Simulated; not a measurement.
## Single-point calculation, with input and output: Cu

System: Cu (Immm, 2 atoms in the cell).
Method: DFT, revPBE, plane waves, PAW, spin-polarised.

The structure derives from a Materials Project entry. Figures and captions count atoms from 1; the log counts them from 0 in places.

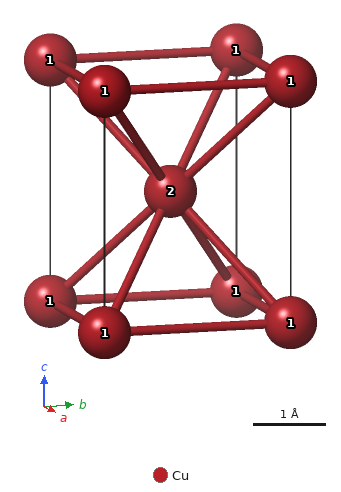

**Figure 1.** The structure (ball-and-stick view of the cell of the calculation, set on other vectors, seen slightly off an axis; atoms are numbered from 1 in the order of the input). Near neighbours in the crystal (not all of them lie inside the picture): Cu has 12 Cu at 2.54 to 2.72 Å.

## Input file
```yaml
crystal:
  lattice:
    - [1.9237954896, 1.9237954896, 0.0]
    - [-1.8361239204, 1.8361239204, 0.0]
    - [0.0, 0.0, 3.4292680279]
  atoms:
    - { symbol: Cu, position: [0.0, 0.0, 0.0], spin: 0.5 }
    - { symbol: Cu, position: [0.5, 0.5, 0.5], spin: 1.0 }
kpoints:
  mp_grid: { grid: [20, 20, 14] }
hamiltonian:
  xc: revpbe
scf:
  occupations: { method: gaussian, width: 0.1 }
  mixing: { preconditioner: kerker }
output:
  forces: true
  eigenvalues: true
  stress: true
magnetization:
  spin_polarized: true
```

Run on 1 thread of AMD EPYC (Zen 3), 32 GiB of memory available, shared host.

Command:
```bash
dft run input.yaml --threads 1 --pin off --max-ram 2560MiB --backend cpu --events-out ev --progress --plain --runs-dir out
```

## What the program printed
```
Engine: dft, x86_64-unknown-linux-gnu
Pseudopotentials: kind: paw
Pseudopotential: Cu, paw, valence charge 19, recommended cutoff 420 eV (normal), Cu.paw
Functional definition: revPBE
  parameter kappa = 1.245
  parameter beta = 0.06672455060314922
  exchange = pbe_x(kappa = kappa, mu = beta*pi^2/3)
  correlation = pbe_c(beta = beta)
Crystal: 2 atoms, lattice volume = 24.227 Å³
Basis set: ecut = 420 eV, 475 PW (Γ), exchange–correlation on 40×36×48 points (8 copies of the dense FFT grid, shifted against one another)
Bands: 24, of which v1, the nominal top of the filled ones, is band 19 counted from 1 (18 counted from 0)
Symmetry: 8 space group operations
Space group: Pmmm (ITA 47), of the structure as read, at distance tolerance 2.9e-5 Å
Magnetic group: BNS 47.249 (UNI 347), of the structure as read, at distance tolerance 2.9e-5 Å
k-points: 968 of 5600
Non-local potential: Cu, projectors of the file, l = 0: 3, l = 1: 2, l = 2: 3, l = 3: 1
PAW form: soft (Blöchl's): semilocal exchange-correlation on the pseudo side does not see the compensation charge
PAW frozen core: Cu, regenerated for the run's functional, and the local potential with it (the file was generated under x = pbe(κ = 0.804, μ = 0.2195149727645171), c = pbe(β = 0.06672455060314922))
PAW one-centre angular grid: Cu, 590 points (default); XC on 64 Gauss nodes
Initial density: superposition of atomic densities (chi_scale 0.1, normalization cell)
Starting moments: Σ|m| = 1.5 μB on 2 of 2 sites
Initial wavefunctions: pseudopotential atomic-orbital guess
Functional: x = revpbe(κ = 1.245, μ = 0.2195149727645171), c = pbe(β = 0.06672455060314922)
spin=Collinear: Kerker preconditioning applied to the charge; magnetization (m = ρ↑ − ρ↓) channel mixes plain (no charge-response kernel on spin).
SCF iter   1: F=—  HF=-13259.150819 eV  |F-HF|=—  |Δ(HF+E_count)|=         —  Δρ=2.03e-1 (↑2.03e-1 ↓6.05e-2)  dr2=9.40e0  dr2_m=1.54e0  M=0.275 μB ∫|m|=0.360 μB  β_m=0.30  ethr=3.10e-3  ⟨swp⟩=4.8  Hψ=166288  notcnv=0
SCF iter   2: F=—  HF=-13257.936138 eV  |F-HF|=—  |Δ(HF+E_count)|=    1.21e0  Δρ=9.16e-2 (↑9.16e-2 ↓5.63e-2)  dr2=6.17e-1  dr2_m=1.13e0  M=0.135 μB ∫|m|=0.211 μB  β_m=0.30  ethr=3.10e-3  ⟨swp⟩=3.4  Hψ=106771  notcnv=0  defer=1401
SCF iter   3: F=—  HF=-13257.795671 eV  |F-HF|=—  |Δ(HF+E_count)|=   1.40e-1  Δρ=7.37e-2 (↑7.37e-2 ↓3.72e-2)  dr2=4.84e-1  dr2_m=6.30e-1  M=0.104 μB ∫|m|=0.171 μB  β_m=0.30  ethr=1.62e-3  ⟨swp⟩=2.0  Hψ=65000  notcnv=0  defer=1453
SCF iter   4: F=—  HF=-13257.612698 eV  |F-HF|=—  |Δ(HF+E_count)|=   1.83e-1  Δρ=4.87e-2 (↑3.46e-2 ↓4.87e-2)  dr2=2.64e-2  dr2_m=3.78e-1  M=0.070 μB ∫|m|=0.122 μB  β_m=0.30  ethr=1.27e-3  ⟨swp⟩=2.5  Hψ=71842  notcnv=0  defer=1453
SCF iter   5: F=—  HF=-13257.687029 eV  |F-HF|=—  |Δ(HF+E_count)|=   7.43e-2  Δρ=4.85e-2 (↑1.64e-2 ↓4.85e-2)  dr2=1.75e-1  dr2_m=2.16e-1  M=0.051 μB ∫|m|=0.091 μB  β_m=0.30  ethr=6.95e-5  ⟨swp⟩=2.0  Hψ=90636  notcnv=0  defer=1523
SCF iter   6: F=—  HF=-13257.713799 eV  |F-HF|=—  |Δ(HF+E_count)|=   2.68e-2  Δρ=3.56e-2 (↑1.27e-2 ↓3.56e-2)  dr2=8.78e-2  dr2_m=1.22e-1  M=0.038 μB ∫|m|=0.072 μB  β_m=0.30  ethr=6.95e-5  ⟨swp⟩=1.2  Hψ=46768  notcnv=0  defer=1525
Mixer restart at iter 6: flushing history
spin-set hold released at iteration 6 (site moments contracting): the magnetisation degrees of freedom join the quasi-Newton model from the next iteration; the mixer history was flushed
SCF iter   7: F=—  HF=-13257.723967 eV  |F-HF|=—  |Δ(HF+E_count)|=   1.02e-2  Δρ=2.57e-2 (↑1.05e-2 ↓2.57e-2)  dr2=4.25e-2  dr2_m=6.89e-2  M=0.028 μB ∫|m|=0.057 μB  β_m=0.65  ethr=6.95e-5  ⟨swp⟩=1.7  Hψ=55262  notcnv=0  defer=1525
SCF iter   8: F=—  HF=-13257.727267 eV  |F-HF|=—  |Δ(HF+E_count)|=   3.30e-3  Δρ=6.72e-3 (↑4.60e-3 ↓6.72e-3)  dr2=1.92e-2  dr2_m=2.56e-4  M=-0.000 μB ∫|m|=0.008 μB  β_m=0.50  ethr=6.95e-5  ⟨swp⟩=2.5  Hψ=83498  notcnv=0  defer=1525
SCF iter   9: F=—  HF=-13257.720875 eV  |F-HF|=—  |Δ(HF+E_count)|=   6.39e-3  Δρ=1.90e-3 (↑1.90e-3 ↓1.23e-3)  dr2=7.22e-4  dr2_m=3.80e-5  M=-0.001 μB ∫|m|=0.006 μB  β_m=0.75  ethr=5.07e-5  ⟨swp⟩=2.0  Hψ=72759  notcnv=0  defer=1525
SCF iter  10: F=—  HF=-13257.722967 eV  |F-HF|=—  |Δ(HF+E_count)|=   2.09e-3  Δρ=2.24e-3 (↑2.24e-3 ↓1.85e-3)  dr2=2.04e-3  dr2_m=2.77e-5  M=-0.000 μB ∫|m|=0.003 μB  β_m=0.75  ethr=1.90e-6  ⟨swp⟩=2.0  Hψ=89483  notcnv=0  defer=1521
SCF iter  11: F=—  HF=-13257.723128 eV  |F-HF|=—  |Δ(HF+E_count)|=   1.61e-4  Δρ=1.69e-3 (↑1.69e-3 ↓1.38e-3)  dr2=1.39e-3  dr2_m=2.35e-5  M=0.000 μB ∫|m|=0.002 μB  β_m=0.70  ethr=1.90e-6  ⟨swp⟩=2.0  Hψ=82415  notcnv=0  defer=1520
SCF iter  12: F=—  HF=-13257.722894 eV  |F-HF|=—  |Δ(HF+E_count)|=   2.34e-4  Δρ=6.16e-4 (↑6.16e-4 ↓4.63e-4)  dr2=1.67e-4  dr2_m=5.05e-6  M=0.000 μB ∫|m|=0.001 μB  β_m=0.76  ethr=1.90e-6  ⟨swp⟩=2.3  Hψ=61356  notcnv=0  defer=1518
SCF iter  13: F=—  HF=-13257.722866 eV  |F-HF|=—  |Δ(HF+E_count)|=   2.81e-5  Δρ=1.80e-4 (↑1.80e-4 ↓1.33e-4)  dr2=1.36e-5  dr2_m=5.99e-7  M=-0.000 μB ∫|m|=0.000 μB  β_m=0.88  ethr=4.40e-7  ⟨swp⟩=1.9  Hψ=57058  notcnv=0  defer=1517
SCF iter  14: F=—  HF=-13257.722872 eV  |F-HF|=—  |Δ(HF+E_count)|=   5.63e-6  Δρ=2.78e-5 (↑2.78e-5 ↓2.06e-5)  dr2=3.15e-7  dr2_m=1.70e-8  M=-0.000 μB ∫|m|=0.000 μB  β_m=0.94  ethr=3.57e-8  ⟨swp⟩=2.4  Hψ=61250  notcnv=0  defer=1517
SCF iter  15: F=—  HF=-13257.722872 eV  |F-HF|=—  |Δ(HF+E_count)|=   4.60e-8  Δρ=3.43e-6 (↑3.43e-6 ↓3.13e-6)  dr2=6.52e-9  dr2_m=1.09e-10  M=-0.000 μB ∫|m|=0.000 μB  β_m=0.97  ethr=2.63e-10  ⟨swp⟩=6.9  Hψ=172105  notcnv=0
SCF iter  16: F=-13257.722872 eV  HF=-13257.722872 eV  |F-HF|=1.47e-10  |Δ(HF+E_count)|=  9.79e-10  Δρ=5.20e-7 (↑5.20e-7 ↓4.95e-7)  dr2=1.94e-10  dr2_m=4.51e-13  M=0.000 μB ∫|m|=0.000 μB  ethr=1.72e-11  ⟨swp⟩=3.2  Hψ=116167  notcnv=0
SCF 1 converged in 16 iterations: F = -13257.722872 eV  dr2 = 1.94e-10
  greatest PAW one-centre occupation: 1.000 electrons in one spin orbital (limit 2), on the Cu atom at site 0 (counted from 0), in its partial waves of l = 0
```

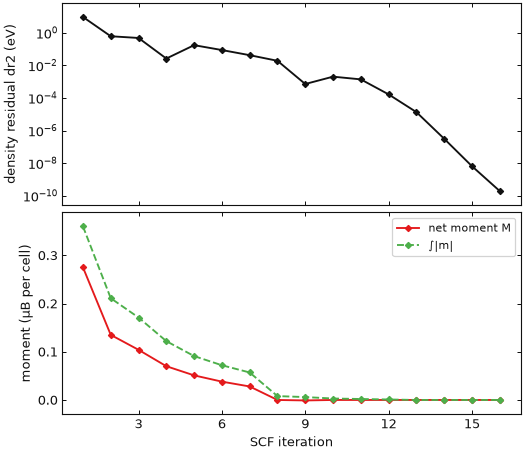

**Figure 2.** Convergence of the self-consistent field: density residual dr2 and magnetic moment against the SCF iteration. The residual falls unevenly and jumps up by a factor of two or more 2 times on the way down. The net moment goes from 0.3 to 0.0 μB per cell, and ∫|m| falls to zero.

```
WARN: the starting moments were not kept: the SCF closed with an absolute magnetisation of 7.3e-7 μB, where they sum to 1.5 μB in size (2 sites). That is at most 0.1 of that sum. Measured as dr2_m measures the in/out step, that magnetisation stands 1.8e-13 eV from none, at or under the dr2_threshold of 1.0e-7 eV: it is no larger than a step whose dr2_m would equal this threshold. The system may hold no moment; this SCF shows only that its start led to no more than that. To try another start: raise the starting moments (crystal.atoms[].spin, magnetization.per_species, magnetization.initial_magnetization, or on a non-collinear deck that types none of these the spinor_matrix: blocks that start its atoms; where the total moment is fixed, keep their sum and leave initial_magnetization as it is; typed ones take the place of any that the run laid by itself, positive ones on a crystal's lanthanoids without a Hubbard term where scf.initial_density.shell_occupations: [] is typed) or, if the notice of its spin-set hold's release reads "site moments contracting" or "site moments show no strong build", lengthen the hold (scf.mixing.spin_hold: { on: { confirm: 4 } }). Each may lead to a state that holds a moment. A second SCF, from the converged charge density, with the starting moments and any scf.initial_density.shell_occupations laid on it anew, would have followed, and was not run: the deck does not ask for one (magnetization.retry_lost_moments is false, the default). To let it run, set magnetization.retry_lost_moments: true and run the deck again, where that key's refused combinations let it; where memory then withholds it, that run's warning says so.
SCF converged after 16 iterations
Magnetization: 0.0000 μB (19.0000 up, 19.0000 down)
Absolute magnetization: 0.0000 μB (∫|ρ↑−ρ↓|, with the PAW one-centre terms)
Spin contamination: 0.0000 ħ² per cell (⟨S²⟩ above its minimum at these occupations)
Per-site moments (μB) at R_I (Å): [(-9.940818808940854e-9, 1.0497407655196278), (-4.0784875530062956e-8, 1.0497407655196278)]
Free energy (F): -13257.722872 eV
Harris-Foulkes:  -13257.722872 eV  (|F-HF|=1.47e-10)
Internal energy: -13257.719214 eV  (E = F + TS)
E sigma→0 (E₀):  -13257.721043 eV
Entropy (-TS):   -0.003658 eV (-1.829 meV/atom)
Fermi energy:    16.350349 eV
--- Per-component energies (eV) ---
  E_band       = -733.475607
  E_kinetic    = 599.000256
  E_local      = -8197.856780  (includes V_loc(G=0)·N_el)
  E_nonlocal   = 779.824921
  E_hartree    = 3610.148976
  E_xc         = -178.787195
  E_vxc        = -230.453623  (∫ρ·V_xc dr)
  E_paw        = -3334.043687  (= ΣΔE_a)
  E_vpaw       = -904.289104  (= ΣTr[D̂ρ^β])
  E_aug_tail   = 0.000520  (compensation charges beyond the density's cutoff)
  E_ewald      = -6535.946320
  E_core_change = -0.059906  (= ΣΔE_core)
  E_smearing   = -0.003658  (= −TS)
  E_closure    = 0.000000  (closes the sum)
  Σ components = -13257.722872   (vs F -13257.722872, Δ=0.00e0)
--- Forces (eV/Å), atoms counted from 1 ---
  atom   1  Cu    -0.00000000     0.00000000     0.00000000
  atom   2  Cu     0.00000000     0.00000000     0.00000000
  max |Σ_I F_I| component: 1.47e-28 eV/Å
--- Stress (GPa, compression-positive) ---
        1.267892      -2.280550       0.000000
       -2.280550       1.267892      -0.000000
        0.000000      -0.000000       3.451552
  P = ⅓ Tr σ = 1.9958 GPa (19.958 kbar)
--- Band table (eV; the first three rows and the last of 1936) ---
  k-point 0 ↑: bands = ["-96.2830", "-96.2638", "-53.6392", "-53.5957", "-53.5928", "-53.5500", "-53.5438", "-53.5405", "7.1300", "11.6761", "12.0103", "13.1874", "13.4142", "13.6642", "13.9957", "14.3966", "14.7504", "14.9013", "14.9328", "19.2057", "24.9275", "26.8154", "28.8625", "32.1525"]
  k-point 1 ↑: bands = ["-96.2828", "-96.2641", "-53.6380", "-53.5951", "-53.5922", "-53.5505", "-53.5451", "-53.5412", "7.1989", "11.6817", "12.0304", "13.2017", "13.4269", "13.6430", "14.0049", "14.3820", "14.7407", "14.8741", "14.8990", "18.7318", "25.5265", "26.9219", "28.9637", "32.1833"]
  k-point 2 ↑: bands = ["-96.2821", "-96.2648", "-53.6347", "-53.5934", "-53.5902", "-53.5522", "-53.5488", "-53.5431", "7.4046", "11.6905", "12.0900", "13.2448", "13.4653", "13.5805", "14.0322", "14.3391", "14.7121", "14.7960", "14.8021", "17.6843", "26.9533", "27.2361", "29.2639", "32.2775"]
  k-point 967 ↓: bands = ["-96.2680", "-96.2680", "-53.6171", "-53.6170", "-53.5890", "-53.5890", "-53.5864", "-53.5864", "12.4237", "12.4238", "12.7879", "12.7879", "12.9134", "12.9134", "14.2196", "14.2196", "14.7615", "14.7615", "22.2447", "22.2447", "22.5856", "22.5856", "24.0014", "24.0014"]
```

## Summary

```json
{"quantity": "outcome", "value": "converged"}
{"quantity": "space group (tolerance 0.01 Å)", "value": "Immm (71)"}
{"quantity": "electrons treated", "value": "38"}
{"quantity": "free energy", "value": "−13257.7229 eV"}
{"quantity": "Fermi energy", "value": "16.350 eV"}
{"quantity": "gap on the k-point mesh", "value": "none (metallic)"}
{"quantity": "net moment of the cell", "value": "0.00 μB"}
{"quantity": "integrated absolute moment", "value": "0.00 μB"}
{"quantity": "pressure", "value": "2.00 GPa"}
{"quantity": "largest force (length of the vector)", "value": "under 0.001 eV/Å"}
{"quantity": "wall time", "value": "63 s"}
{"quantity": "peak memory", "value": "1.1 GiB"}
```

## Notes

Settings chosen away from the usual ones: magnetization set to {"spin_polarized": true}; scf.mixing.preconditioner set to kerker; hamiltonian.xc set to revpbe (from pbe); basis.ecutwfc removed. Warnings of the run: some starting moments were not kept.
